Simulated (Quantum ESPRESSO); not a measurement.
# Infrared lines of Rb₂Te

Rb₂Te in the cubic space group Fm3̄m; a = 8.261 Å. Zone-centre modes computed with LDA in Quantum ESPRESSO (a plane-wave cutoff of 544 eV and 6 × 6 × 6 k-points), at the computed lattice constants. Each line is drawn with a width of 4 cm⁻¹, chosen for the plot; the lines are those of transverse modes, and the longitudinal ones of polar modes lie higher.

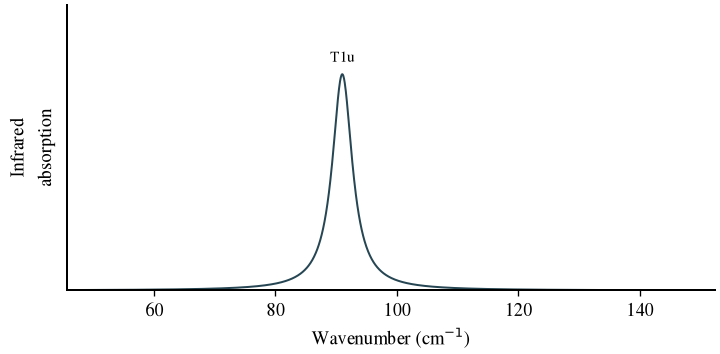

## Exercises

1. At which wavenumber is the strongest infrared line?
2. How many lines does the infrared spectrum show, counting those above 3 % of the strongest?

## Answers

1. 91.0 cm⁻¹.
2. One, although there are 6 optical modes at the zone centre.

The structure is taken as given: this run doesn't tell whether it is the form that the compound takes at room conditions.

Measured cost of this study's runs, whether or not they are used above (LDA, Rb2Te, 3 atoms, k-mesh 6×6×6, cutoff 40 Ry), on shared hosts:

| program | run | hardware | wall time |
| --- | --- | --- | --- |
| Quantum ESPRESSO's pw.x | SCF | 4 MPI ranks of Arm Neoverse V2 | 7.6 s |
| Quantum ESPRESSO's ph.x | phonons by linear response | 4 MPI ranks of Arm Neoverse V2 | 2.7 min |
| Quantum ESPRESSO's dynmat.x | zone-centre modes, IR and Raman | 1 thread of Arm Neoverse V2 | 0.47 s |

Each time is that of one step. Some steps read the files of earlier runs, which need not all be listed here.

[This study's Quantum ESPRESSO runs used version 7.5.]
